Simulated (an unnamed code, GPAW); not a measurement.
**BeI2 (model structure): what the settings do to the optical spectrum**

Settings are changed, step by step, from a base run on BeI2 (model structure). The cell was made here by substitution or stacking, whether or not such a phase is known. The cell is first relaxed with the unnamed code.

Program: GPAW 26.7.0. Level of theory: DFT, PBE, plane-wave PAW (GPAW data sets), scalar-relativistic, RPA, optical limit. Results are calculated unless marked as measured.

### Step 1. The structure

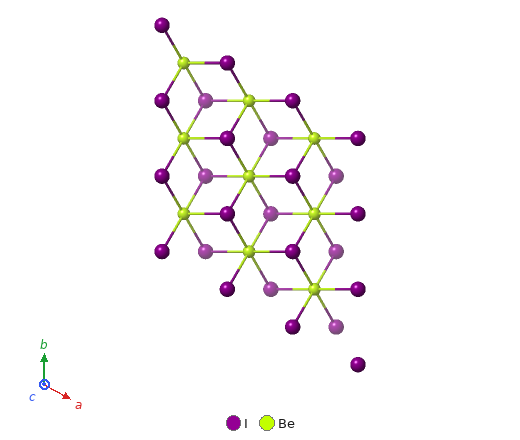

The starting structure, seen from above (iodine purple, beryllium green). 3×3×1 cells are drawn. Bonds to atoms that aren't drawn are left out. Some periodic images of atoms are drawn too.

The cell holds 3 atoms: 2 I and 1 Be. Its edges and angles: a = 3.740 Å, b = 3.740 Å, c = 30.015 Å, α = 90.0°, β = 90.0°, γ = 120.0°. All Mg replaced by Be in a single layer of MgI2. Vacuum lies along c. The height across the vacuum is the one that the program set for its solve, not the one typed.

### Step 2. Relaxation

The structure was built or cut out here, so it is relaxed before any spectrum is computed.

This step: DFT, PBE, plane-wave PAW, default files, scalar-relativistic, relaxation (unnamed code).

Input file input.yaml:

```yaml
crystal:
  lattice:
    - [3.73983294, 0.0, 0.0]
    - [-1.86991647, 3.23879033, 0.0]
    - [0.0, 0.0, 19.44]
  atoms:
    - { symbol: I, position: [0.0, 0.0, 0.57992526] }
    - { symbol: I, position: [0.66666667, 0.33333333, 0.42007474] }
    - { symbol: Be, position: [0.33333333, 0.66666667, 0.5] }
  periodic: [true, true, false]
kpoints:
  mp_grid: { grid: [7, 7, 1] }
scf:
  occupations: { method: fermi_dirac, width: 0.05 }
hamiltonian:
  xc: pbe
output:
  forces: true
  stress: true
relax:
  f_tol: 0.02
  max_steps: 50
  cell: {}
```

On the command line:

```bash
$ dft run input.yaml --threads 1 --pin off --max-ram 4096MiB --backend cpu --events-out ev --progress --plain --runs-dir out
```

Numbers of over 12 decimals in the logs are rounded to 6 here.

What it wrote:

```text
[...]
F+E_penalty+E_count = -15119.45698985 eV   max|allowed force component| = 1.339e-3 eV/Å   (the final SCF, on the basis selected at the relaxed cell)
  cell:  # Å, volume = 385.0541 Å³
    - [3.848810, 0.0, 0]
    - [-1.924405, 3.333167, 0]
    - [0, 0, 30.0149882176]
  atoms:
    - { symbol: I, position: [0, 0, 0.374251] }
    - { symbol: I, position: [0.666667, 0.333333, 0.273425] }
    - { symbol: Be, position: [0.333333, 0.666667, 0.323838] }
[key lines of the parts left out:]
SCF converged after 8 iterations
Free energy (F): -15119.456990 eV
Fermi energy:    -4.535060 eV
P = ½ c Tr σ = 0.0211 N/m
```

The job ended after 21 s (1 thread of Arm Neoverse V2, shared host; peak memory 0.51 GiB).

With the open boundary the program solves in a cell lengthened to 30.0 Å along the normal; volumes below are of that cell.

Step by step:

```csv
step,energy less that of the first step (eV),largest force component (eV/Å),volume (Å³)
1,0.0000,0.1827,363.56
2,0.1533,1.4025,386.58
3,-0.0372,0.1396,374.43
4,-0.0486,0.0394,381.11
5,-0.0503,0.0013,385.05
6*,-0.0508,0.0013,385.05
```

Relaxation steps marked * repeat the geometry before them on a plane-wave basis chosen anew for their cell, so energy and pressure can jump there. Relaxation step 2 was tried and not accepted.

The run keeps the 12 symmetry operations that it works with, so distortions that break them were not tested.

```csv
cell as run,before,after,change
a (Å),3.740,3.849,+2.9 %
b (Å),3.740,3.849,+2.9 %
```

The atoms that moved most (Å, along periodic axes as changes of fractional coordinates times the final cell, across vacuum about the mean position):

```csv
atom,dx,dy,dz,length
I1,0.000,0.000,-0.041,0.041
I2,0.000,0.000,0.041,0.041
```

Final coordinates:

```xyz
3
Lattice="3.8488 0.0000 0.0000 -1.9244 3.3332 0.0000 0.0000 0.0000 30.0150" Properties=species:S:1:pos:R:3
I     0.0000    0.0000   11.2332
I     1.9244    1.1111    8.2068
Be    0.0000    2.2221    9.7200
```

The relaxation ends with a largest force component of 0.0013 eV/Å.

### Step 3. Ground state

First the ground state: is it a metal or has it a gap?

This step: DFT, PBE, plane-wave PAW (GPAW data sets), scalar-relativistic, ground state (GPAW 26.7.0).

The cell differs from the one that the last finished run ended in (c 30.015 → 19.440 Å).

Input file gs.py:

```python
from ase import Atoms
from ase.dft.bandgap import bandgap
from gpaw import GPAW, PW, FermiDirac

atoms = Atoms(['I', 'I', 'Be'],
              cell=[[3.84881016, 0.00000000, 0.00000000],
                    [-1.92440508, 3.33316738, 0.00000000],
                    [0.00000000, 0.00000000, 19.44000000]],
              scaled_positions=[[0.00000000, 0.00000000, 0.57783701],
                                [0.66666667, 0.33333333, 0.42216299],
                                [0.33333333, 0.66666667, 0.50000000]],
              pbc=[True, True, False])
atoms.calc = GPAW(mode=PW(450), xc='PBE', kpts={'size': (7, 7, 1), 'gamma': True},
                  occupations=FermiDirac(0.05), maxiter=150, txt='gs.txt')
print('energy (eV)', atoms.get_potential_energy())
print('Fermi level (eV)', atoms.calc.get_fermi_level())
print('valence electrons', atoms.calc.get_number_of_electrons())
print('gap (eV)', bandgap(atoms.calc, output=None)[0])
print('direct gap (eV)', bandgap(atoms.calc, direct=True, output=None)[0])
atoms.calc.write('gs.gpw')
```

On the command line:

```bash
$ OMP_NUM_THREADS=1 python gs.py
```

What it wrote:

```text
__  _  _
 | _ |_)|_||  |
 |__||  | ||/\| - 26.7.0

Versions:
  Python: 3.12.14
  ASE:    3.29.0
  Numpy:  2.5.5
  Scipy:  1.18.1
  Libxc:  7.0.0

Input parameters:
  mode=PW(ecut=450.000000),
  kpts=MonkhorstPack(size=(7, 7, 1), gamma=True),
  maxiter=150,
  occupations=Occupations(name='fermi-dirac', width=0.05, fixmagmom=False),
  xc=XC(name='PBE')

Diagonalizing LCAO Hamiltonian
Converting LCAO to pw mode

       I
[...]
|         10 |         2.175 |     0.000 |
|         11 |         2.175 |     0.000 |

Gap: 2.610 eV
Transition (v -> c):
  (s=0, k=4, n=7, [0.14, 0.00, 0.00]) -> (s=0, k=13, n=8, [0.43, 0.00, 0.00])
Direct/indirect transitions are different
Direct gap: 3.047 eV
Transition at: (s=0, k=13, n=7, [0.43, 0.00, 0.00])
vacuum-level: 3.288  # V

--- standard output ---
energy (eV) -7.586624
Fermi level (eV) -1.132591
valence electrons 16.0
gap (eV) 2.609640
direct gap (eV) 3.046854
[key lines of the parts left out:]
Converged in 9 steps
Free energy:      -7.586624
dipole moment: (-7.707882, -17.318655, 0.000225)  # |e|*Ang
```

Numbers from this step:

| Item | Value |
| --- | --- |
| energy | -7.587 eV |
| Fermi energy | -1.133 eV |
| gap on the k-mesh | 2.610 eV |
| direct gap on the mesh | 3.047 eV |
| electrons | 16 |

There is a gap, 2.61 eV on this mesh (points off the mesh can give less), so no carriers' term is needed.

### Step 4. Bands for the response

At the fixed density, many empty bands are solved on the mesh of the response, since the spectrum sums over them.

This step: DFT, PBE, plane-wave PAW (GPAW data sets), scalar-relativistic, bands at fixed density (GPAW 26.7.0).

Input file nscf.py:

```python
from ase.dft.bandgap import bandgap
from gpaw import GPAW, FermiDirac

calc = GPAW('gs.gpw').fixed_density(kpts={'size': (16, 16, 1), 'gamma': True}, nbands=27, convergence={'bands': 21},
                                    occupations=FermiDirac(0.001), txt='nscf.txt')
print('gap (eV)', bandgap(calc, output=None)[0])
print('direct gap (eV)', bandgap(calc, direct=True, output=None)[0])
calc.write('full.gpw', mode='all')
```

On the command line:

```bash
$ OMP_NUM_THREADS=1 python nscf.py
```

What it wrote:

```text
Diagonalizing LCAO Hamiltonian
Converting LCAO to pw mode
convergence criteria:
- Maximum integral of absolute [eigenst]ate change: 4e-08 eV^2 / valence electron
maximum number of iterations: 150

SCF iterations
|iter     |      energy | eigst |  dens |
|iter:   1||             | +2.13 |       |
|iter:   2||             | +1.16 |       |
|iter:   3||             | +0.01 |       |
[...]
|iter:   7||             | -5.62 |       |
|iter:   8||             | -6.87 |       |
|iter:   9||             | -7.46c|       |
SCF steps: 9
  __  _  _
 | _ |_)|_||  |
 |__||  | ||/\| - 26.7.0

Versions:
  Python: 3.12.14
  ASE:    3.29.0
  Numpy:  2.5.5
  Scipy:  1.18.1
  Libxc:  7.0.0

Input parameters:
  mode=PW(ecut=450.000000),
  convergence={'bands': 21},
  gpts=array([20, 20, 96]),
  kpts=MonkhorstPack(size=(16, 16, 1), gamma=True),
  maxiter=150,
  nbands=27,
  occupations=Occupations(name='fermi-dirac', width=0.001, fixmagmom=False),
  parallel={},
  xc=XC(name='PBE')

--- standard output ---
gap (eV) 2.526956
direct gap (eV) 3.001745
```

Numbers from this step:

- gap on the k-mesh: 2.527 eV
- direct gap on the mesh: 3.002 eV

### Step 5. Dielectric function, RPA

Local fields let the induced charge screen the field inside the cell, which as a rule lowers ε, most along directions where the density is uneven.

This step: DFT, PBE, plane-wave PAW (GPAW data sets), scalar-relativistic, RPA, optical limit (GPAW 26.7.0).

Input file df.py:

```python
from gpaw.response.df import DielectricFunction

df = DielectricFunction('full.gpw', frequencies={'type': 'nonlinear', 'domega0': 0.03, 'omega2': 8},
                        ecut=80,
                        eta=0.1,
                        nbands=21,
                        truncation='2D',
                        txt='df.txt')
for direction in ['x', 'z']:
    df.get_polarizability(xc='RPA', direction=direction, filename=f'df_{direction}.csv')
```

On the command line:

```bash
$ OMP_NUM_THREADS=1 python df.py
```

What it wrote:

```text
Using integrator: PointIntegrator
NonLinearFrequencyDescriptor(from 0.000 to 23.742 eV, 356 points)
Nonperiodic BCs:  [False False  True]
Using integrator: PointIntegrator
NonLinearFrequencyDescriptor(from 0.000 to 23.742 eV, 356 points)
Nonperiodic BCs:  [False False  True]

Calculating chi0 body with:
    Ground state adapter containing:
    Number of spins: 1
    Number of kpoints: 256
    Number of irreducible kpoints: 73
    Number of completely occupied states: 8
    Number of partially occupied states: 8

    Linear response parametrization:
    q_c: [0.0, 0.0, 0.0]
[...]
Calculating chi0 optical extensions with:
    Ground state adapter containing:
    Number of spins: 1
    Number of kpoints: 256
    Number of irreducible kpoints: 73
    Number of completely occupied states: 8
    Number of partially occupied states: 8

    Linear response parametrization:
    Number of frequency points: 356
    Planewave cutoff: 80.0
    Number of bands: 21
    Number of planewaves: 395
    Broadening (eta): 0.1
Integrating chi0 head and wings.

Symmetries of q_c:
    Direct symmetries (Uq -> q): 2
    Indirect symmetries (TUq -> q): 2
In total 4 allowed symmetries.

73 groups of equivalent kpoints. 71.484375% reduction.

Integral kind: spectral function wings
```

Numbers from this step:

| Quantity | Value |
| --- | --- |
| static polarisability along x | 2.368 Å |
| strongest absorbance peak | 4.941 eV |
| peak absorbance | 18.35 % |

The absorbance of the free sheet, E ∥ x has structure finer than the step of the table below, so its rows give means over 0.5 eV, whole bins alone (the curve runs from 0 to 5.42 eV). Peaks (eV: height): 4.93: 18.3.

Values under the direct gap are tails of Lorentzian lines. The absorbance of the free sheet, E ∥ x by photon energy; means over each step:

```csv
photon energy (eV),"absorbance of the free sheet, E ∥ x (%)"
0.5,0.00255
1.0,0.0102
1.5,0.0254
2.0,0.0538
2.5,0.114
3.0,0.408
3.5,1.42
4.0,3.14
4.5,8.32
5.0,15.7
```

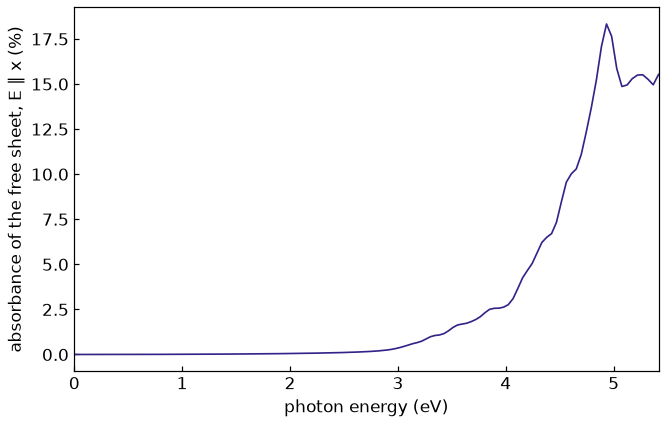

Absorbance of the free sheet, E ∥ x against photon energy.

### Step 6. Local-field cutoff, 15 eV

Local fields come from the short-wavelength part of the response; the cutoff sets how many plane waves describe it.

Input file df.py:

```python
from gpaw.response.df import DielectricFunction

df = DielectricFunction('full.gpw', frequencies={'type': 'nonlinear', 'domega0': 0.03, 'omega2': 8},
                        ecut=15,
                        eta=0.1,
                        nbands=21,
                        truncation='2D',
                        txt='df.txt')
for direction in ['z']:
    df.get_polarizability(xc='RPA', direction=direction, filename=f'df_{direction}.csv')
```

On the command line:

```bash
$ OMP_NUM_THREADS=1 python df.py
```

What it wrote:

```text
Using integrator: PointIntegrator
NonLinearFrequencyDescriptor(from 0.000 to 23.742 eV, 356 points)
Nonperiodic BCs:  [False False  True]
Using integrator: PointIntegrator
NonLinearFrequencyDescriptor(from 0.000 to 23.742 eV, 356 points)
Nonperiodic BCs:  [False False  True]

Calculating chi0 body with:
    Ground state adapter containing:
    Number of spins: 1
    Number of kpoints: 256
    Number of irreducible kpoints: 73
    Number of completely occupied states: 8
    Number of partially occupied states: 8

    Linear response parametrization:
    q_c: [0.0, 0.0, 0.0]
[...]
Calculating chi0 optical extensions with:
    Ground state adapter containing:
    Number of spins: 1
    Number of kpoints: 256
    Number of irreducible kpoints: 73
    Number of completely occupied states: 8
    Number of partially occupied states: 8

    Linear response parametrization:
    Number of frequency points: 356
    Planewave cutoff: 15.0
    Number of bands: 21
    Number of planewaves: 31
    Broadening (eta): 0.1
Integrating chi0 head and wings.

Symmetries of q_c:
    Direct symmetries (Uq -> q): 2
    Indirect symmetries (TUq -> q): 2
In total 4 allowed symmetries.

73 groups of equivalent kpoints. 71.484375% reduction.

Integral kind: spectral function wings
```

The local-field cutoff is low, so local fields may not be converged.

The runs together. Im polarisability per area against photon energy; read off at these points:

```csv
photon energy (eV),base run (Å),"local-field cutoff, 15 eV (Å)"
0.0,0,0
0.5,1.8e-4,1.8e-4
1.0,3.7e-4,3.7e-4
1.5,5.7e-4,5.6e-4
2.0,7.9e-4,7.8e-4
2.5,0.00103,0.00102
3.0,0.00133,0.00131
3.5,0.00176,0.00170
4.0,0.00263,0.00241
4.5,0.00415,0.00379
5.0,0.00877,0.00904
```

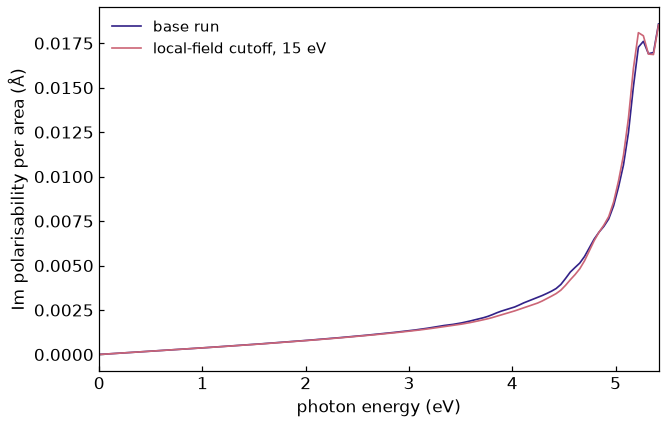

Im polarisability per area, plotted against photon energy.

### Step 7. Fewer bands

Transitions reach only as high as the empty bands summed, and the bands left out also lower the static response.

Input file df.py:

```python
from gpaw.response.df import DielectricFunction

df = DielectricFunction('full.gpw', frequencies={'type': 'nonlinear', 'domega0': 0.03, 'omega2': 8},
                        ecut=80,
                        eta=0.1,
                        nbands=12,
                        truncation='2D',
                        txt='df.txt')
for direction in ['x']:
    df.get_polarizability(xc='RPA', direction=direction, filename=f'df_{direction}.csv')
```

On the command line:

```bash
$ OMP_NUM_THREADS=1 python df.py
```

What it wrote:

```text
Using integrator: PointIntegrator
NonLinearFrequencyDescriptor(from 0.000 to 19.568 eV, 325 points)
Nonperiodic BCs:  [False False  True]
Using integrator: PointIntegrator
NonLinearFrequencyDescriptor(from 0.000 to 19.568 eV, 325 points)
Nonperiodic BCs:  [False False  True]

Calculating chi0 body with:
    Ground state adapter containing:
    Number of spins: 1
    Number of kpoints: 256
    Number of irreducible kpoints: 73
    Number of completely occupied states: 8
    Number of partially occupied states: 8

    Linear response parametrization:
    q_c: [0.0, 0.0, 0.0]
[...]
Calculating chi0 optical extensions with:
    Ground state adapter containing:
    Number of spins: 1
    Number of kpoints: 256
    Number of irreducible kpoints: 73
    Number of completely occupied states: 8
    Number of partially occupied states: 8

    Linear response parametrization:
    Number of frequency points: 325
    Planewave cutoff: 80.0
    Number of bands: 12
    Number of planewaves: 395
    Broadening (eta): 0.1
Integrating chi0 head and wings.

Symmetries of q_c:
    Direct symmetries (Uq -> q): 2
    Indirect symmetries (TUq -> q): 2
In total 4 allowed symmetries.

73 groups of equivalent kpoints. 71.484375% reduction.

Integral kind: spectral function wings
```

Numbers from this step:

```
static polarisability along x : 2.056 Å
strongest absorbance peak     : 4.944 eV
peak absorbance               : 18.58 %
```

[end of part 1 of 2]

[Machine, clock and banner lines and Python warnings are left out of the logs.]

[Logs are printed without paths, hosts, clocks, repeated set-up lines and the standing remarks that a program may print on its own settings, such as how far it seeks lower states.]

[Hosts, paths, dates, database ids (printed as entryN), source tags and the programs' standing remarks are cut or masked in the printed files.]
